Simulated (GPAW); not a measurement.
# Energy-loss spectra of CoSi2 at finite momentum

What would EELS show for CoSi2 at finite q? The cell comes from an older database entry, whose edges can differ from later determinations, mostly by under a per cent.

Main program and level: GPAW 26.7.0; DFT, PBE, plane-wave PAW (GPAW data sets), scalar-relativistic, RPA, finite momentum transfer.

The database entry behind the starting cell differs from later determinations by our own check (0.1 to 0.3 % short, probably kX units), so it need not match the best structure at ambient conditions.

## (1) The starting structure

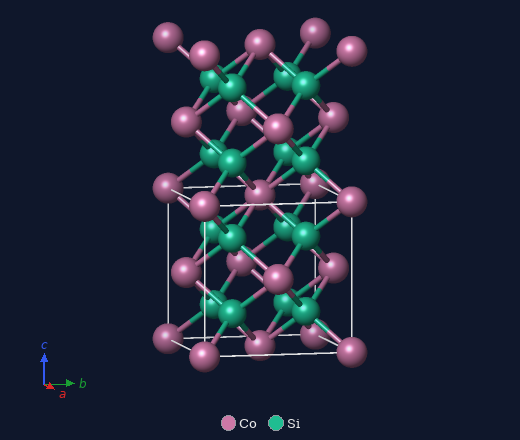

The starting structure, seen slightly off an axis (cobalt pink, silicon teal). 1×1×2 cells are drawn. This picture shows the conventional cell, with its axes. Some periodic images of atoms are drawn too.

## (2) Ground state

First the ground state: is it a metal or has it a gap?

This step: DFT, PBE, plane-wave PAW (GPAW data sets), scalar-relativistic, ground state (GPAW 26.7.0).

Input file gs.py:

```python
from ase import Atoms
from ase.dft.bandgap import bandgap
from gpaw import GPAW, PW, FermiDirac

atoms = Atoms(['Co', 'Si', 'Si'],
              cell=[[0.000000000000, 2.678000000000, 2.678000000000],
                    [2.678000000000, 0.000000000000, 2.678000000000],
                    [2.678000000000, 2.678000000000, 0.000000000000]],
              scaled_positions=[[0.000000000000, 0.000000000000, 0.000000000000],
                                [0.750000000000, 0.750000000000, 0.750000000000],
                                [0.250000000000, 0.250000000000, 0.250000000000]],
              pbc=[True, True, True])
atoms.calc = GPAW(mode=PW(500), xc='PBE', kpts={'size': (9, 9, 9), 'gamma': True},
                  occupations=FermiDirac(0.05), maxiter=150, txt='gs.txt')
print('energy (eV)', atoms.get_potential_energy())
print('Fermi level (eV)', atoms.calc.get_fermi_level())
print('valence electrons', atoms.calc.get_number_of_electrons())
print('gap (eV)', bandgap(atoms.calc, output=None)[0])
print('direct gap (eV)', bandgap(atoms.calc, direct=True, output=None)[0])
atoms.calc.write('gs.gpw')
```

Run with:

```console
> OMP_NUM_THREADS=1 python gs.py
```

Numbers of over 12 decimals in the logs are rounded to 6 here.

What it wrote:

```text
__  _  _
 | _ |_)|_||  |
 |__||  | ||/\| - 26.7.0

Versions:
  Python: 3.12.14
  ASE:    3.29.0
  Numpy:  2.5.5
  Scipy:  1.18.1
  Libxc:  7.0.0

Input parameters:
  mode=PW(ecut=500.0),
  kpts=MonkhorstPack(size=(9, 9, 9), gamma=True),
  maxiter=150,
  occupations=Occupations(name='fermi-dirac', width=0.05, fixmagmom=False),
  xc=XC(name='PBE')

Diagonalizing LCAO Hamiltonian
Converting LCAO to pw mode

[...]
| band index |      eig [eV] | occ [0-2] |
|          0 |        -3.495 |     2.000 |
|          1 |         5.588 |     2.000 |
|          2 |         5.588 |     2.000 |
[...]
|         13 |        15.332 |     0.000 |
|         14 |        15.332 |     0.000 |

No gap
No difference between direct/indirect transitions

--- standard output ---
energy (eV) -20.351545
Fermi level (eV) 9.631778
valence electrons 17.0
gap (eV) 0.0
direct gap (eV) 0.0
[key lines of the parts left out:]
Converged in 10 steps
Free energy:     -20.356585
dipole moment: (-14.481474, -14.481474, -14.481474)  # |e|*Ang
```

Wall time 8.5 s (1 thread of Arm Neoverse V2, shared host); peak memory 0.14 GiB.

This run has no spin polarisation, although Co can carry a moment.

Numbers from this step:

* energy: -20.35 eV
* Fermi energy: 9.632 eV
* electrons: 17

There are states at the Fermi level within the smearing, so the occupations stay smeared.

## (3) Bands for the response

The response needs many more empty bands than the density does.

This step: DFT, PBE, plane-wave PAW (GPAW data sets), scalar-relativistic, bands at fixed density (GPAW 26.7.0).

Input file nscf.py:

```python
from ase.dft.bandgap import bandgap
from gpaw import GPAW, FermiDirac

calc = GPAW('gs.gpw').fixed_density(kpts={'size': (12, 12, 12), 'gamma': True}, nbands=49, convergence={'bands': 43},
                                    occupations=FermiDirac(0.05), txt='nscf.txt')
print('gap (eV)', bandgap(calc, output=None)[0])
print('direct gap (eV)', bandgap(calc, direct=True, output=None)[0])
print('top band over the Fermi level (eV)', min(calc.get_eigenvalues(kpt=k)[42] for k in range(len(calc.get_ibz_k_points()))) - calc.get_fermi_level())
calc.write('full.gpw', mode='all')
```

Run with:

```console
> OMP_NUM_THREADS=1 python nscf.py
```

What it wrote:

```text
Diagonalizing LCAO Hamiltonian
Converting LCAO to pw mode
convergence criteria:
- Maximum integral of absolute [eigenst]ate change: 4e-08 eV^2 / valence electron
maximum number of iterations: 150

SCF iterations
|iter     |      energy | eigst |  dens |
|iter:   1||             | +3.77 |       |
|iter:   2||             | +2.46 |       |
|iter:   3||             | +1.85 |       |
[...]
|iter:  14||             | -6.88 |       |
|iter:  15||             | -7.30 |       |
|iter:  16||             | -7.68c|       |
SCF steps: 16
  __  _  _
 | _ |_)|_||  |
 |__||  | ||/\| - 26.7.0

Versions:
  Python: 3.12.14
  ASE:    3.29.0
  Numpy:  2.5.5
  Scipy:  1.18.1
  Libxc:  7.0.0

Input parameters:
  mode=PW(ecut=500.0),
  convergence={'bands': 43},
  gpts=array([20, 20, 20]),
  kpts=MonkhorstPack(size=(12, 12, 12), gamma=True),
  maxiter=150,
  nbands=49,
  occupations=Occupations(name='fermi-dirac', width=0.05, fixmagmom=False),
  parallel={},
  xc=XC(name='PBE')

--- standard output ---
gap (eV) 0.0
direct gap (eV) 0.0
top band over the Fermi level (eV) 38.216520
```

Run time: 67 s. Hardware: 1 thread; peak memory 0.22 GiB.

## (4) Loss at finite momentum

The inverse dielectric function at finite momentum is what electrons and inelastic X-rays measure.

This step: DFT, PBE, plane-wave PAW (GPAW data sets), scalar-relativistic, RPA, finite momentum transfer (GPAW 26.7.0).

Input file eels.py:

```python
import numpy as np
from gpaw.response.df import DielectricFunction

df = DielectricFunction('full.gpw', frequencies={'type': 'nonlinear', 'domega0': 0.03, 'omega2': 8},
                        ecut=60,
                        eta=0.2,
                        nbands=43,
                        txt='df.txt')
for i, q_c in enumerate([[0.0833333333, 0.0000000000, 0.0000000000], [0.1666666667, 0.0000000000, 0.0000000000], [0.2500000000, 0.0000000000, 0.0000000000], [0.3333333333, 0.0000000000, 0.0000000000]]):
    df.get_eels_spectrum(xc='RPA', q_c=np.array(q_c), filename=f'eels_{i}.csv')
```

Run with:

```console
> OMP_NUM_THREADS=1 python eels.py
```

What it wrote:

```text
Using integrator: PointIntegrator
NonLinearFrequencyDescriptor(from 0.000 to 54.791 eV, 477 points)
Nonperiodic BCs:  [False False False]
Using integrator: PointIntegrator
NonLinearFrequencyDescriptor(from 0.000 to 54.791 eV, 477 points)
Nonperiodic BCs:  [False False False]
Using integrator: PointIntegrator

Calculating chi0 body with:
    Ground state adapter containing:
    Number of spins: 1
    Number of kpoints: 1728
    Number of irreducible kpoints: 72
    Number of completely occupied states: 6
    Number of partially occupied states: 9

    Linear response parametrization:
    q_c: [0.0833333333, 0.0, 0.0]
    Number of frequency points: 477
    Planewave cutoff: 60.0
    Number of bands: 43
    Number of planewaves: 43
    Broadening (eta): 0.2

Integrating chi0 body.

Symmetries of q_c:
    Direct symmetries (Uq -> q): 6
    Indirect symmetries (TUq -> q): 0
In total 6 allowed symmetries.

364 groups of equivalent kpoints. 78.935185% reduction.

Integral kind: spectral function
```

Wall time 51 s (1 thread); peak memory 0.27 GiB.

Read-outs, printed or worked out from the files:

* centre of weight of the strongest loss peak in the window: 20.90 eV

The momentum lies along (-0.58, 0.58, 0.58); sum at mesh points, not converged in k. Loss function −Im 1/ε(q,E) against energy loss; read off at these points:

| energy loss (eV) | q = 0.17 Å⁻¹ | q = 0.34 Å⁻¹ | q = 0.51 Å⁻¹ | q = 0.68 Å⁻¹ |
| --- | --- | --- | --- | --- |
| 0.00 | 0 | 0 | 0 | 0 |
| 2.50 | 0.0650 | 0.0522 | 0.0577 | 0.0582 |
| 5.00 | 0.0692 | 0.0733 | 0.0711 | 0.0698 |
| 7.50 | 0.0938 | 0.0886 | 0.0871 | 0.0961 |
| 10.00 | 0.155 | 0.156 | 0.156 | 0.145 |
| 12.50 | 0.247 | 0.251 | 0.235 | 0.236 |
| 15.00 | 0.532 | 0.506 | 0.459 | 0.412 |
| 17.50 | 1.30 | 1.23 | 1.09 | 0.939 |
| 20.00 | 3.06 | 2.90 | 2.71 | 2.29 |
| 20.57 | 3.31 | 3.22 | 2.90 | 2.50 |
| 20.69 | 3.33 | 3.20 | 2.93 | 2.55 |
| 20.82 | 3.38 | 3.18 | 2.93 | 2.58 |
| 21.75 | 2.82 | 2.81 | 2.79 | 2.70 |
| 22.50 | 2.70 | 2.72 | 2.65 | 2.46 |
| 25.00 | 1.21 | 1.24 | 1.37 | 1.55 |
| 27.50 | 0.496 | 0.532 | 0.597 | 0.684 |
| 30.00 | 0.255 | 0.289 | 0.326 | 0.379 |
| 32.50 | 0.200 | 0.206 | 0.228 | 0.265 |
| 35.00 | 0.214 | 0.219 | 0.234 | 0.259 |

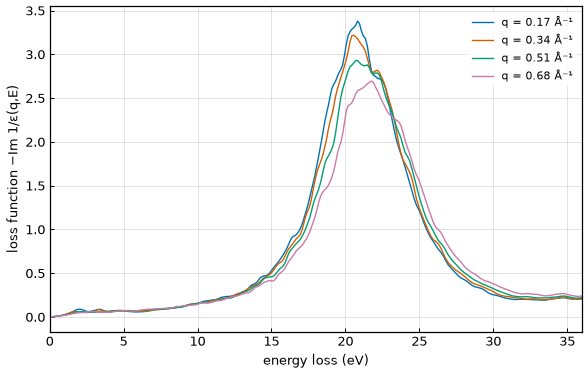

Loss function −Im 1/ε(q,E), plotted against energy loss.

The loss function −Im 1/ε(q,E) (q = 0.17 Å⁻¹) has its highest peak at 20.8 eV.

## (5) Loss with ALDA

ALDA on top of RPA lets exchange and correlation respond too.

This step: DFT, PBE, plane-wave PAW (GPAW data sets), scalar-relativistic, linear-response TDDFT with the ALDA kernel, finite momentum transfer (GPAW 26.7.0).

eels.py, as its differences from that of step 4:

```diff
@@ -9,2 +9,2 @@
 for i, q_c in enumerate([[0.0833333333, 0.0000000000, 0.0000000000], [0.1666666667, 0.0000000000, 0.0000000000], [0.2500000000, 0.0000000000, 0.0000000000], [0.3333333333, 0.0000000000, 0.0000000000]]):
-    df.get_eels_spectrum(xc='RPA', q_c=np.array(q_c), filename=f'eels_{i}.csv')
+    df.get_eels_spectrum(xc='ALDA', q_c=np.array(q_c), filename=f'eels_{i}.csv')
```

Run with:

```console
> OMP_NUM_THREADS=1 python eels.py
```

What it wrote:

```text
Using integrator: PointIntegrator
NonLinearFrequencyDescriptor(from 0.000 to 54.791 eV, 477 points)
Nonperiodic BCs:  [False False False]
Using integrator: PointIntegrator
NonLinearFrequencyDescriptor(from 0.000 to 54.791 eV, 477 points)
Nonperiodic BCs:  [False False False]
Using integrator: PointIntegrator

Calculating chi0 body with:
    Ground state adapter containing:
    Number of spins: 1
    Number of kpoints: 1728
    Number of irreducible kpoints: 72
    Number of completely occupied states: 6
    Number of partially occupied states: 9

    Linear response parametrization:
    q_c: [0.0833333333, 0.0, 0.0]
    Number of frequency points: 477
    Planewave cutoff: 60.0
    Number of bands: 43
    Number of planewaves: 43
    Broadening (eta): 0.2

Integrating chi0 body.

Symmetries of q_c:
    Direct symmetries (Uq -> q): 6
    Indirect symmetries (TUq -> q): 0
In total 6 allowed symmetries.

364 groups of equivalent kpoints. 78.935185% reduction.

Integral kind: spectral function
```

Run time: 57 s. Hardware: 1 thread; peak memory 0.51 GiB.

This step gave:

```
centre of weight of the strongest loss peak in the window : 20.83 eV
```

The loss function −Im 1/ε(q,E) has structure finer than the step of the table below, so its rows give means over 5 eV, whole bins alone (the curve runs from 0 to 36 eV). Peaks (eV: height): q = 0.17 Å⁻¹ 20.8: 3.41; q = 0.34 Å⁻¹ 20.4: 3.28; q = 0.51 Å⁻¹ 20.7: 3.01; q = 0.68 Å⁻¹ 21.8: 2.71.

The momentum lies along (-0.58, 0.58, 0.58); sum at mesh points, not converged in k. Table of loss function −Im 1/ε(q,E) by energy loss; means over each step:

| energy loss (eV) | q = 0.17 Å⁻¹ | q = 0.34 Å⁻¹ | q = 0.51 Å⁻¹ | q = 0.68 Å⁻¹ |
| --- | --- | --- | --- | --- |
| 5 | 0.0701 | 0.0697 | 0.0693 | 0.0726 |
| 10 | 0.161 | 0.158 | 0.157 | 0.161 |
| 15 | 0.615 | 0.594 | 0.563 | 0.524 |
| 20 | 2.68 | 2.58 | 2.40 | 2.15 |
| 25 | 1.30 | 1.34 | 1.40 | 1.47 |
| 30 | 0.261 | 0.284 | 0.310 | 0.350 |

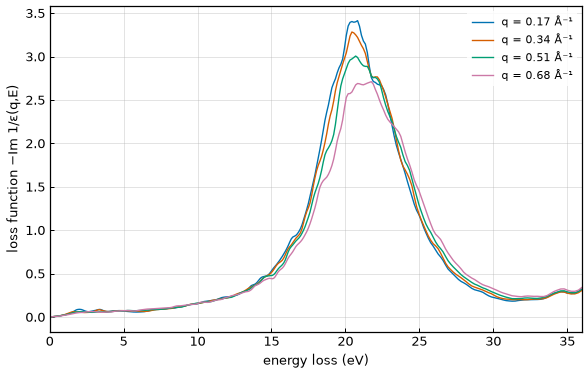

Loss function −Im 1/ε(q,E), plotted against energy loss.

The centre of weight of the strongest loss peak goes from 20.9 to 20.8 eV, at about the same cost with the bands' step included (this step alone took 57 s, against 51 s).

## (6) Summary of results

```json
{
 "centre of weight of the strongest loss peak in the window (loss at finite momentum, q = 0.17 per Å)": "20.9 eV",
 "centre of weight of the strongest loss peak in the window (loss with ALDA, q = 0.17 per Å)": "20.8 eV"
}
```

**Reading.** The centre of weight of the loss peak changes by under 1 % in “loss with ALDA”. At q = 0.17 Å⁻¹ the loss function has distinct maxima near 20.8 eV. Loss at finite momentum: the centre of weight of the main loss peak, taken over the points above half height, moves from 20.9 eV at q = 0.17 Å⁻¹ to 21.8 eV at 0.68 Å⁻¹. Loss with ALDA: the centre of weight of the main loss peak, taken over the points above half height, moves from 20.8 eV at q = 0.17 Å⁻¹ to 21.6 eV at 0.68 Å⁻¹. Heights and fine structure depend on the k-mesh and the broadening typed. The window ends at 36 eV, and stronger loss can lie above it. 

[Machine, clock and banner lines and Python warnings are left out of the logs.]

[Logs are printed without paths, hosts, clocks, repeated set-up lines and the standing remarks that a program may print on its own settings, such as how far it seeks lower states.]

[Hosts, paths, dates, database ids (printed as entryN), source tags and the programs' standing remarks are cut or masked in the printed files.]
